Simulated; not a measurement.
**CaPd: geometry relaxation (part 1 of 2)**

- system: CaPd (slab, 8 atoms in the cell)
- method: DFT PBE, scalar-relativistic, plane waves, PAW, no spin polarisation

The structure derives from a Materials Project entry. The input holds or restrains some coordinates. Forces given for the steps count only the free coordinates. It belongs to a series of runs on one base structure; here: clean surface, atoms relaxed.

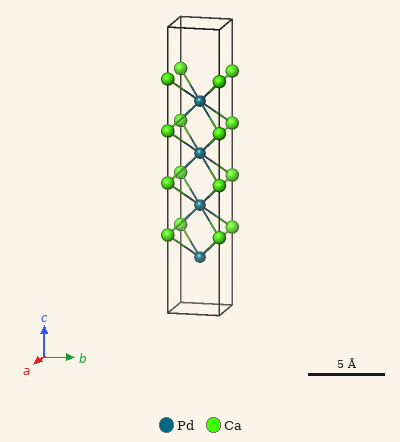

Fig. 1: The input geometry (ball-and-stick view of the cell of the calculation, with the vacuum cut short, seen slightly off an axis). An atom can appear more than once, as a periodic image. Near neighbours in the periodic cell (some may lie outside the picture): Pd has 4 Ca at 3.04 Å; Ca has 8 Pd at 3.04 Å; Pd has 8 Ca at 3.04 Å; Ca has 4 Pd at 3.04 Å.

**Input**
```yaml
crystal:
  lattice:
    - [3.50568548, 0.0, 0.0]
    - [0.0, 3.50568548, 0.0]
    - [0.0, 0.0, 30.2698993948]
  atoms:
    - { symbol: Pd, position: [0.5, 0.5, 0.2973250714] }
    - { symbol: Ca, position: [0.0, 0.0, 0.355232201] }
    - { symbol: Pd, position: [0.5, 0.5, 0.4131393206] }
    - { symbol: Ca, position: [0.0, 0.0, 0.4710464402] }
    - { symbol: Pd, position: [0.5, 0.5, 0.5289535598] }
    - { symbol: Ca, position: [0.0, 0.0, 0.5868606794] }
    - { symbol: Pd, position: [0.5, 0.5, 0.644767799] }
    - { symbol: Ca, position: [0.0, 0.0, 0.7026749286] }
basis:
  ecutwfc: 420.0
  fft_grid_basis: typed
kpoints:
  mp_grid: { grid: [7, 7, 1] }
hamiltonian:
  xc: pbe
  pseudopotentials: { kind: paw }
scf:
  occupations: { method: gaussian, width: 0.1 }
output:
  forces: true
  eigenvalues: true
efield:
  axis: 3
  dipole_correction: true
  ramp_width: 0.04
relax:
  adjacent_minimum: "off"
  f_tol: 0.04
  max_steps: 40
  constraints: [{ sites: [0, 1, 2, 3] }]
```

Hardware: 1 thread of Arm Neoverse V2, 112 GiB of memory available, shared host.

Launch command:
```bash
dft run input.yaml --threads 1 --pin off --max-ram 2211MiB --backend cpu --events-out ev --progress --plain --runs-dir out
```

**Log**
```
Engine: dft, aarch64-unknown-linux-gnu
Pseudopotentials: kind: paw
Pseudopotential: Pd, paw, valence charge 18, recommended cutoff 420 eV (normal), Pd.paw
Pseudopotential: Ca, paw, valence charge 10, recommended cutoff 420 eV (normal), Ca.paw
Functional definition: PBE
  parameter kappa = 0.804
  parameter beta = 0.06672455060314922
  exchange = pbe_x(kappa = kappa, mu = beta*pi^2/3)
  correlation = pbe_c(beta = beta)
Crystal: 8 atoms, lattice volume = 372.012 Å³
Basis set: ecut = 420 eV, 7209 PW (Γ), exchange–correlation on 48×48×432 points (8 copies of the dense FFT grid, shifted against one another)
Bands: 68, of which v1, the nominal top of the filled ones, is band 56 counted from 1 (55 counted from 0)
Symmetry: 8 space group operations
Space group: P4mm (ITA 99), of the structure as read, at distance tolerance 7.2e-5 Å
k-points: 10 of 49
Non-local potential: Pd, projectors of the file, l = 0: 2, l = 1: 2, l = 2: 2, l = 3: 1
Non-local potential: Ca, projectors of the file, l = 0: 3, l = 1: 2, l = 2: 2
PAW form: soft (Blöchl's): semilocal exchange-correlation on the pseudo side does not see the compensation charge
PAW one-centre angular grid: Pd, 590 points (default); XC on 64 Gauss nodes
PAW one-centre angular grid: Ca, 110 points (default); XC on 64 Gauss nodes
Initial density: superposition of atomic densities (neutral atoms: chi_scale 0, normalization atom), corrected by the library's trained network
Initial wavefunctions: pseudopotential atomic-orbital guess
Functional: x = pbe(κ = 0.804, μ = 0.2195149727645171), c = pbe(β = 0.06672455060314922)
SCF iter   1: F=—  HF=-35162.203532 eV  |F-HF|=—  |Δ(HF+E_count)|=         —  Δρ=3.69e-3  dr2=1.43e0  ethr=1.77e-3  p=0.111 e·Å  D=5.38e-2 V/Å  ΔV_dip=-1.63 eV  dr2_dipole=9.26e-1  V_vac-E_F(+/−)=2.71/4.34 eV  ⟨swp⟩=14.2  Hψ=3915  notcnv=0  defer=2
efield: sawtooth ramp at fractional position 0.9800 (placed from the atoms, in the widest stretch of the axis that holds none; the zero of the levels goes with the place), width 0.0400; the density the first Hamiltonian is built on has a dipole p = 0.111 e·Å; the dipole correction subtracts the counter field D = 5.38e-2 V/Å, which shifts the + side's vacuum level by -1.63 eV against the − side's; the planar-averaged density in the ramp window peaks in size at 3.1e-6 e/Å³
preconditioner: auto → LDOS  [insulator: Δε(μ)=0.115 eV  Ē_g=9.492 eV  σ=0.100 eV  W_gap=0.58  n_scr=72 (ndim 8)  ℏωp=15.6 eV  f_vac=0.487  D(μ)=3.51/eV (n_scr^D=12)  ε∞_Penn≈3.7  β→1.0]
SCF iter   2: F=—  HF=-35162.174309 eV  |F-HF|=—  |Δ(HF+E_count)|=   2.92e-2  Δρ=3.98e-3  dr2=3.93e-1  ethr=1.27e-3  p=0.102 e·Å  D=4.98e-2 V/Å  ΔV_dip=-1.51 eV  dr2_dipole=1.50e-1  V_vac-E_F(+/−)=3.12/4.63 eV  ⟨swp⟩=2.0  Hψ=865  notcnv=0  defer=31
SCF iter   3: F=—  HF=-35162.154323 eV  |F-HF|=—  |Δ(HF+E_count)|=   2.00e-2  Δρ=1.25e-3  dr2=2.84e-2  ethr=3.51e-4  p=0.101 e·Å  D=4.89e-2 V/Å  ΔV_dip=-1.48 eV  dr2_dipole=1.04e-2  V_vac-E_F(+/−)=3.07/4.55 eV  ⟨swp⟩=2.0  Hψ=813  notcnv=0  defer=32
SCF iter   4: F=—  HF=-35162.153376 eV  |F-HF|=—  |Δ(HF+E_count)|=   9.47e-4  Δρ=5.10e-4  dr2=4.82e-3  ethr=2.53e-5  p=0.099 e·Å  D=4.81e-2 V/Å  ΔV_dip=-1.46 eV  dr2_dipole=9.19e-4  V_vac-E_F(+/−)=3.11/4.57 eV  ⟨swp⟩=2.0  Hψ=842  notcnv=0  defer=12
SCF iter   5: F=—  HF=-35162.153120 eV  |F-HF|=—  |Δ(HF+E_count)|=   2.55e-4  Δρ=1.88e-4  dr2=1.21e-3  ethr=4.31e-6  p=0.098 e·Å  D=4.78e-2 V/Å  ΔV_dip=-1.45 eV  dr2_dipole=2.55e-4  V_vac-E_F(+/−)=3.13/4.58 eV  ⟨swp⟩=2.0  Hψ=844  notcnv=0  defer=12
SCF iter   6: F=—  HF=-35162.153119 eV  |F-HF|=—  |Δ(HF+E_count)|=   8.51e-7  Δρ=6.16e-5  dr2=1.01e-4  ethr=1.08e-6  p=0.098 e·Å  D=4.76e-2 V/Å  ΔV_dip=-1.44 eV  dr2_dipole=1.59e-5  V_vac-E_F(+/−)=3.14/4.58 eV  ⟨swp⟩=1.2  Hψ=652  notcnv=0  defer=12
SCF iter   7: F=-35162.153129 eV  HF=-35162.153128 eV  |F-HF|=8.57e-7  |Δ(HF+E_count)|=   8.63e-6  Δρ=1.91e-5  dr2=3.32e-6  ethr=3.57e-8  p=0.097 e·Å  D=4.74e-2 V/Å  ΔV_dip=-1.43 eV  dr2_dipole=2.49e-8  V_vac-E_F(+/−)=3.14/4.58 eV  ⟨swp⟩=13.0  Hψ=3366  notcnv=0
SCF 1 converged in 7 iterations: F = -35162.153129 eV  dr2 = 3.32e-6
  greatest PAW one-centre occupation: 0.999 electrons in one spin orbital (limit 2), on the Pd atom at site 0 (counted from 0), in its partial waves of l = 0
relax step   1: F+E_penalty+E_count = -35162.15312891 eV  Δ(F+E_penalty+E_count) = +0.000e0 eV  max|allowed force component| = 3.946e-1 eV/Å  Δτ_max = 0.0000 Å  (7 SCF iters, dr2 threshold 4.00e-5 eV, accepted)
Initial density: handed on by an earlier stage of this run
Initial wavefunctions: those handed on with the density
iter 1 solved again at ethr=2.41e-4 eV; its pass at ethr=3.10e-3 eV (dr2=2.70e-1 eV) is discarded
SCF iter   1: F=—  HF=-35162.244917 eV  |F-HF|=—  |Δ(HF+E_count)|=         —  Δρ=7.87e-3  dr2=2.99e-1  ethr=2.41e-4  p=0.097 e·Å  D=4.74e-2 V/Å  ΔV_dip=-1.43 eV  dr2_dipole=2.72e-2  V_vac-E_F(+/−)=3.16/4.59 eV  ⟨swp⟩=1.1  Hψ=2568  notcnv=0  defer=34
efield: sawtooth ramp at fractional position 0.9800 (handed on by an earlier solve), width 0.0400; the density the first Hamiltonian is built on has a dipole p = 0.097 e·Å; the dipole correction subtracts the counter field D = 4.74e-2 V/Å, which shifts the + side's vacuum level by -1.43 eV against the − side's; the planar-averaged density in the ramp window peaks in size at 5.3e-6 e/Å³
preconditioner: auto → LDOS  [insulator: Δε(μ)=0.124 eV  Ē_g=9.535 eV  σ=0.100 eV  W_gap=0.61  n_scr=72 (ndim 8)  ℏωp=15.6 eV  f_vac=0.481  D(μ)=3.84/eV (n_scr^D=12)  ε∞_Penn≈3.7  β→1.0]
SCF iter   2: F=—  HF=-35162.252578 eV  |F-HF|=—  |Δ(HF+E_count)|=   7.66e-3  Δρ=6.69e-3  dr2=5.13e-1  ethr=2.41e-4  p=0.095 e·Å  D=4.61e-2 V/Å  ΔV_dip=-1.39 eV  dr2_dipole=1.09e-1  V_vac-E_F(+/−)=3.19/4.59 eV  ⟨swp⟩=2.0  Hψ=1244  notcnv=0  defer=34
SCF iter   3: F=—  HF=-35162.186235 eV  |F-HF|=—  |Δ(HF+E_count)|=   6.63e-2  Δρ=9.41e-4  dr2=3.15e-2  ethr=2.41e-4  p=0.096 e·Å  D=4.68e-2 V/Å  ΔV_dip=-1.42 eV  dr2_dipole=1.05e-2  V_vac-E_F(+/−)=3.16/4.57 eV  ⟨swp⟩=2.0  Hψ=1376  notcnv=0  defer=34
SCF iter   4: F=—  HF=-35162.185788 eV  |F-HF|=—  |Δ(HF+E_count)|=   4.46e-4  Δρ=1.09e-3  dr2=4.76e-3  ethr=2.82e-5  p=0.098 e·Å  D=4.75e-2 V/Å  ΔV_dip=-1.44 eV  dr2_dipole=1.20e-5  V_vac-E_F(+/−)=3.13/4.57 eV  ⟨swp⟩=2.0  Hψ=842  notcnv=0  defer=34
SCF iter   5: F=—  HF=-35162.185252 eV  |F-HF|=—  |Δ(HF+E_count)|=   5.36e-4  Δρ=2.73e-4  dr2=7.94e-4  ethr=4.25e-6  p=0.098 e·Å  D=4.77e-2 V/Å  ΔV_dip=-1.44 eV  dr2_dipole=7.95e-5  V_vac-E_F(+/−)=3.12/4.57 eV  ⟨swp⟩=2.0  Hψ=1227  notcnv=0  defer=35
SCF iter   6: F=—  HF=-35162.185250 eV  |F-HF|=—  |Δ(HF+E_count)|=   2.09e-6  Δρ=9.01e-5  dr2=9.52e-5  ethr=7.09e-7  p=0.099 e·Å  D=4.82e-2 V/Å  ΔV_dip=-1.46 eV  dr2_dipole=1.02e-5  V_vac-E_F(+/−)=3.11/4.57 eV  ⟨swp⟩=2.0  Hψ=867  notcnv=0  defer=35
SCF iter   7: F=—  HF=-35162.185263 eV  |F-HF|=—  |Δ(HF+E_count)|=   1.37e-5  Δρ=7.22e-5  dr2=4.06e-5  ethr=8.50e-8  p=0.100 e·Å  D=4.85e-2 V/Å  ΔV_dip=-1.47 eV  dr2_dipole=6.71e-7  V_vac-E_F(+/−)=3.10/4.57 eV  ⟨swp⟩=2.0  Hψ=878  notcnv=0  defer=35
SCF iter   8: F=—  HF=-35162.185264 eV  |F-HF|=—  |Δ(HF+E_count)|=   2.43e-7  Δρ=2.94e-5  dr2=1.05e-5  ethr=3.62e-8  p=0.100 e·Å  D=4.87e-2 V/Å  ΔV_dip=-1.47 eV  dr2_dipole=1.69e-6  V_vac-E_F(+/−)=3.09/4.57 eV  ⟨swp⟩=2.0  Hψ=861  notcnv=0  defer=35
iter 9 did not close the SCF: its close was put off until two iterations running show no level that it waits for move by more than its bar (scf_convergence_deferred on its scf_iter line)
SCF iter   9: F=-35162.185266 eV  HF=-35162.185266 eV  |F-HF|=3.19e-7  |Δ(HF+E_count)|=   2.59e-6  Δρ=1.23e-5  dr2=1.29e-6  ethr=8.69e-9  p=0.100 e·Å  D=4.89e-2 V/Å  ΔV_dip=-1.48 eV  dr2_dipole=1.24e-7  V_vac-E_F(+/−)=3.09/4.57 eV  ⟨swp⟩=12.9  Hψ=3083  notcnv=0
SCF iter  10: F=-35162.185267 eV  HF=-35162.185267 eV  |F-HF|=1.06e-8  |Δ(HF+E_count)|=   3.64e-7  Δρ=4.80e-6  dr2=2.05e-7  ethr=1.15e-9  p=0.101 e·Å  D=4.89e-2 V/Å  ΔV_dip=-1.48 eV  dr2_dipole=3.78e-8  V_vac-E_F(+/−)=3.08/4.57 eV  ⟨swp⟩=3.6  Hψ=2217  notcnv=0
SCF 2 converged in 10 iterations: F = -35162.185267 eV  dr2 = 2.05e-7
relax step   2: F+E_penalty+E_count = -35162.18526654 eV  Δ(F+E_penalty+E_count) = -3.214e-2 eV  max|allowed force component| = 1.083e-1 eV/Å  Δτ_max = 0.1910 Å  (10 SCF iters, dr2 threshold 9.73e-6 eV, accepted)
SCF iter   1: F=—  HF=-35162.189330 eV  |F-HF|=—  |Δ(HF+E_count)|=         —  Δρ=1.64e-3  dr2=2.75e-2  ethr=1.43e-4  p=0.101 e·Å  D=4.89e-2 V/Å  ΔV_dip=-1.48 eV  dr2_dipole=2.02e-3  V_vac-E_F(+/−)=3.08/4.56 eV  ⟨swp⟩=3.0  Hψ=1281  notcnv=0  defer=36
efield: sawtooth ramp at fractional position 0.9800 (handed on by an earlier solve), width 0.0400; the density the first Hamiltonian is built on has a dipole p = 0.101 e·Å; the dipole correction subtracts the counter field D = 4.89e-2 V/Å, which shifts the + side's vacuum level by -1.48 eV against the − side's; the planar-averaged density in the ramp window peaks in size at 4.1e-6 e/Å³
preconditioner: auto → LDOS  [metal: Δε(μ)=0.085 eV  Ē_g=4.324 eV  σ=0.100 eV  W_gap=0.45  n_scr=72 (ndim 8)  ℏωp=13.3 eV  f_vac=0.482  D(μ)=4.48/eV (n_scr^D=14)  β→1.0]
SCF iter   2: F=—  HF=-35162.187842 eV  |F-HF|=—  |Δ(HF+E_count)|=   1.49e-3  Δρ=7.94e-4  dr2=1.35e-2  ethr=2.45e-5  p=0.101 e·Å  D=4.92e-2 V/Å  ΔV_dip=-1.49 eV  dr2_dipole=5.29e-3  V_vac-E_F(+/−)=3.08/4.57 eV  ⟨swp⟩=2.0  Hψ=1319  notcnv=0  defer=36
SCF iter   3: F=—  HF=-35162.186679 eV  |F-HF|=—  |Δ(HF+E_count)|=   1.16e-3  Δρ=3.49e-4  dr2=8.78e-4  ethr=1.20e-5  p=0.101 e·Å  D=4.92e-2 V/Å  ΔV_dip=-1.49 eV  dr2_dipole=1.96e-4  V_vac-E_F(+/−)=3.08/4.57 eV  ⟨swp⟩=2.0  Hψ=1004  notcnv=0  defer=36
SCF iter   4: F=—  HF=-35162.186677 eV  |F-HF|=—  |Δ(HF+E_count)|=   2.27e-6  Δρ=2.44e-4  dr2=8.31e-4  ethr=7.84e-7  p=0.101 e·Å  D=4.92e-2 V/Å  ΔV_dip=-1.49 eV  dr2_dipole=1.24e-4  V_vac-E_F(+/−)=3.07/4.56 eV  ⟨swp⟩=2.2  Hψ=1168  notcnv=0  defer=36
SCF iter   5: F=—  HF=-35162.186578 eV  |F-HF|=—  |Δ(HF+E_count)|=   9.90e-5  Δρ=6.38e-5  dr2=2.95e-5  ethr=7.42e-7  p=0.101 e·Å  D=4.93e-2 V/Å  ΔV_dip=-1.49 eV  dr2_dipole=1.07e-8  V_vac-E_F(+/−)=3.07/4.56 eV  ⟨swp⟩=2.0  Hψ=869  notcnv=0  defer=36
SCF iter   6: F=—  HF=-35162.186808 eV  |F-HF|=—  |Δ(HF+E_count)|=   2.30e-4  Δρ=2.27e-5  dr2=4.02e-6  ethr=2.64e-8  p=0.101 e·Å  D=4.94e-2 V/Å  ΔV_dip=-1.49 eV  dr2_dipole=4.73e-7  V_vac-E_F(+/−)=3.07/4.56 eV  ⟨swp⟩=2.0  Hψ=888  notcnv=0  defer=36
SCF iter   7: F=—  HF=-35162.186811 eV  |F-HF|=—  |Δ(HF+E_count)|=   2.37e-6  Δρ=1.74e-5  dr2=2.86e-6  ethr=3.59e-9  p=0.102 e·Å  D=4.95e-2 V/Å  ΔV_dip=-1.50 eV  dr2_dipole=3.99e-7  V_vac-E_F(+/−)=3.06/4.56 eV  ⟨swp⟩=2.0  Hψ=1008  notcnv=0  defer=36
SCF iter   8: F=—  HF=-35162.186811 eV  |F-HF|=—  |Δ(HF+E_count)|=   4.74e-8  Δρ=5.61e-6  dr2=1.21e-6  ethr=2.55e-9  p=0.102 e·Å  D=4.96e-2 V/Å  ΔV_dip=-1.50 eV  dr2_dipole=3.93e-7  V_vac-E_F(+/−)=3.06/4.56 eV  ⟨swp⟩=2.0  Hψ=863  notcnv=0  defer=36
SCF iter   9: F=—  HF=-35162.186811 eV  |F-HF|=—  |Δ(HF+E_count)|=   1.50e-7  Δρ=3.78e-6  dr2=1.10e-7  ethr=1.08e-9  p=0.102 e·Å  D=4.96e-2 V/Å  ΔV_dip=-1.50 eV  dr2_dipole=7.00e-9  V_vac-E_F(+/−)=3.06/4.56 eV  ⟨swp⟩=1.6  Hψ=693  notcnv=0  defer=36
SCF iter  10: F=-35162.186811 eV  HF=-35162.186811 eV  |F-HF|=1.25e-9  |Δ(HF+E_count)|=   4.32e-8  Δρ=2.30e-6  dr2=2.22e-8  ethr=8.93e-11  p=0.102 e·Å  D=4.96e-2 V/Å  ΔV_dip=-1.50 eV  dr2_dipole=2.34e-10  V_vac-E_F(+/−)=3.06/4.56 eV  ⟨swp⟩=12.7  Hψ=2917  notcnv=0
SCF 3 converged in 10 iterations: F = -35162.186811 eV  dr2 = 2.22e-8
relax step   3: F+E_penalty+E_count = -35162.18681075 eV  Δ(F+E_penalty+E_count) = -1.544e-3 eV  max|allowed force component| = 1.015e-1 eV/Å  Δτ_max = 0.0435 Å  (10 SCF iters, accepted)
SCF iter   1: F=—  HF=-35162.187874 eV  |F-HF|=—  |Δ(HF+E_count)|=         —  Δρ=5.15e-4  dr2=1.87e-3  ethr=5.97e-5  p=0.102 e·Å  D=4.96e-2 V/Å  ΔV_dip=-1.50 eV  dr2_dipole=4.92e-4  V_vac-E_F(+/−)=3.07/4.57 eV  ⟨swp⟩=3.0  Hψ=1273  notcnv=0  defer=35
efield: sawtooth ramp at fractional position 0.9800 (handed on by an earlier solve), width 0.0400; the density the first Hamiltonian is built on has a dipole p = 0.102 e·Å; the dipole correction subtracts the counter field D = 4.96e-2 V/Å, which shifts the + side's vacuum level by -1.50 eV against the − side's; the planar-averaged density in the ramp window peaks in size at 4.1e-6 e/Å³
preconditioner: auto → LDOS  [metal: Δε(μ)=0.091 eV  Ē_g=10.854 eV  σ=0.100 eV  W_gap=0.48  n_scr=72 (ndim 8)  ℏωp=16.3 eV  f_vac=0.482  D(μ)=4.61/eV (n_scr^D=14)  β→1.0]
SCF iter   2: F=—  HF=-35162.188088 eV  |F-HF|=—  |Δ(HF+E_count)|=   2.14e-4  Δρ=5.76e-4  dr2=5.42e-3  ethr=1.67e-6  p=0.102 e·Å  D=4.94e-2 V/Å  ΔV_dip=-1.50 eV  dr2_dipole=1.66e-3  V_vac-E_F(+/−)=3.07/4.57 eV  ⟨swp⟩=2.3  Hψ=1310  notcnv=0  defer=35
SCF iter   3: F=—  HF=-35162.187605 eV  |F-HF|=—  |Δ(HF+E_count)|=   4.82e-4  Δρ=1.22e-4  dr2=5.63e-4  ethr=1.67e-6  p=0.102 e·Å  D=4.94e-2 V/Å  ΔV_dip=-1.50 eV  dr2_dipole=2.15e-4  V_vac-E_F(+/−)=3.07/4.56 eV  ⟨swp⟩=2.0  Hψ=878  notcnv=0  defer=35
SCF iter   4: F=—  HF=-35162.187590 eV  |F-HF|=—  |Δ(HF+E_count)|=   1.52e-5  Δρ=1.21e-4  dr2=6.87e-5  ethr=5.03e-7  p=0.102 e·Å  D=4.95e-2 V/Å  ΔV_dip=-1.50 eV  dr2_dipole=5.51e-6  V_vac-E_F(+/−)=3.06/4.56 eV  ⟨swp⟩=1.9  Hψ=667  notcnv=0  defer=35
SCF iter   5: F=—  HF=-35162.187810 eV  |F-HF|=—  |Δ(HF+E_count)|=   2.20e-4  Δρ=1.57e-5  dr2=3.02e-6  ethr=6.13e-8  p=0.102 e·Å  D=4.95e-2 V/Å  ΔV_dip=-1.50 eV  dr2_dipole=4.31e-8  V_vac-E_F(+/−)=3.06/4.56 eV  ⟨swp⟩=2.0  Hψ=1106  notcnv=0  defer=35
SCF iter   6: F=—  HF=-35162.187811 eV  |F-HF|=—  |Δ(HF+E_count)|=   7.39e-7  Δρ=7.01e-6  dr2=8.00e-7  ethr=2.69e-9  p=0.102 e·Å  D=4.95e-2 V/Å  ΔV_dip=-1.50 eV  dr2_dipole=5.99e-8  V_vac-E_F(+/−)=3.06/4.56 eV  ⟨swp⟩=2.0  Hψ=876  notcnv=0  defer=35
SCF iter   7: F=—  HF=-35162.187811 eV  |F-HF|=—  |Δ(HF+E_count)|=   2.41e-7  Δρ=4.25e-6  dr2=1.70e-7  ethr=7.15e-10  p=0.102 e·Å  D=4.95e-2 V/Å  ΔV_dip=-1.50 eV  dr2_dipole=3.62e-8  V_vac-E_F(+/−)=3.06/4.56 eV  ⟨swp⟩=2.0  Hψ=878  notcnv=0  defer=35
SCF iter   8: F=-35162.187811 eV  HF=-35162.187811 eV  |F-HF|=5.00e-8  |Δ(HF+E_count)|=   4.76e-8  Δρ=1.32e-6  dr2=1.11e-8  ethr=8.93e-11  p=0.102 e·Å  D=4.95e-2 V/Å  ΔV_dip=-1.50 eV  dr2_dipole=1.26e-9  V_vac-E_F(+/−)=3.06/4.56 eV  ⟨swp⟩=11.9  Hψ=2777  notcnv=0
SCF 4 converged in 8 iterations: F = -35162.187811 eV  dr2 = 1.11e-8
relax step   4: F+E_penalty+E_count = -35162.18781090 eV  Δ(F+E_penalty+E_count) = -1.000e-3 eV  max|allowed force component| = 6.380e-3 eV/Å  Δτ_max = 0.0245 Å  (8 SCF iters, accepted)
```

Run time: the PBE relaxation behind this (8 atoms in its input) took 1.7 min (wall time) on one thread of Arm Neoverse V2. The machine was shared, so the time is rough. The program was a development build.
